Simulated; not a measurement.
# Density of states of 1H-MoSe₂ trilayer

1H-MoSe₂ trilayer; a = 3.292 Å in the plane. Computed with PBEsol (a plane-wave cutoff of 420 eV and 12 × 12 × 1 k-points). The curves are smoothed (Gaussian, σ = 0.1 eV). Zero is the top of the valence band.

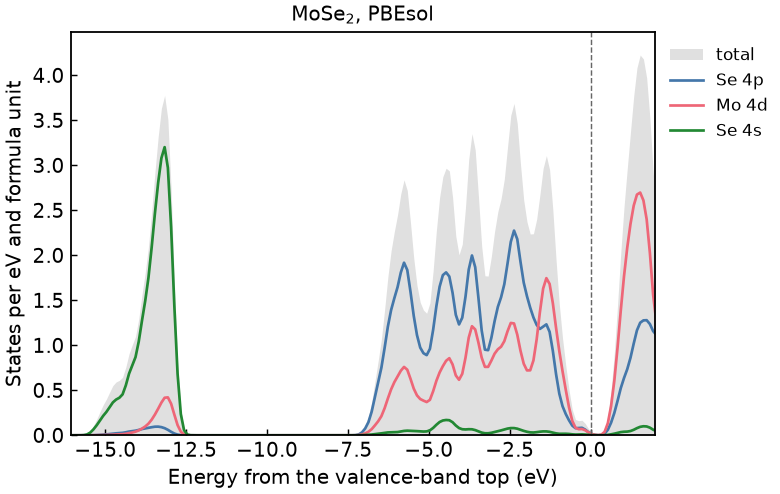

The uppermost 1 eV of the filled states is mostly Mo 4d (61 %) with Se 4p (34 %). Above the gap of 0.7 eV, the first 1.5 eV of empty states are mostly Mo 4d (63 %) with Se 4p (30 %). On a band path, which meets the edges better than this mesh, the gap is 0.6 eV. The filled states in the plot form two groups, 5.6 eV from each other: 14 electrons per formula unit between −7.1 and 0.0 eV (Se 4p leads) and 4 electrons per formula unit between −15.5 and −12.7 eV (Se 4s leads). The highest peak of filled states in the plot, at about −13.2 eV, is mostly Se 4s (85 %) with Mo 4d (11 %).

PBEsol as a rule gives too small a gap.

Measured cost: 60 s on 4 threads of Arm Neoverse V1, shared host (SCF, states at listed k-points and DOS, PBEsol, MoSe2, 9 atoms, k-mesh 12×12×1, cutoff 420 eV).
